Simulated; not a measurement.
# The band structure of HgSe, by element

HgSe (space group F4̄3m, No. 216); a = 6.078 Å. Computed with r²SCAN (a plane-wave cutoff of 500 eV and 8 × 8 × 8 k-points). The size of the dots shows how much of each state lies on each element, as shares of the weight projected on atoms.

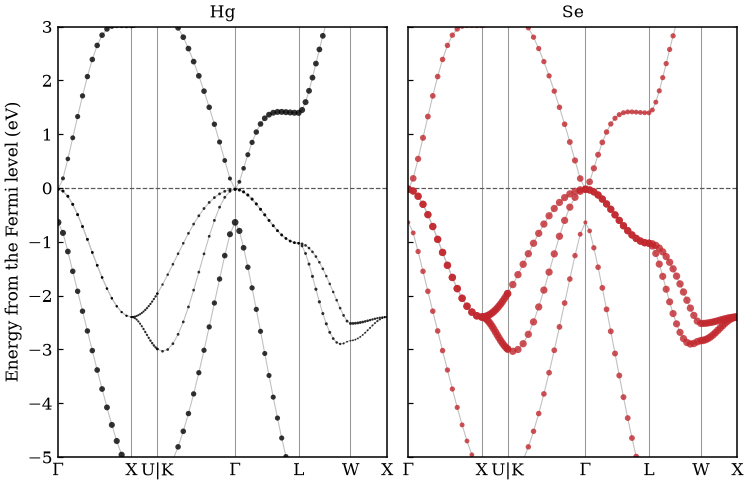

Within 0.3 eV of the Fermi level the states on these lines have 85 % of their weight on Se and 15 % on Hg. No spin–orbit coupling is included, which for Hg changes the bands noticeably.

Run time: 19 s on 2 threads of Arm Neoverse V2, shared host (SCF, bands and DOS, r2SCAN, HgSe, 2 atoms, k-mesh 8×8×8, cutoff 500 eV, dense mesh 14×14×14).
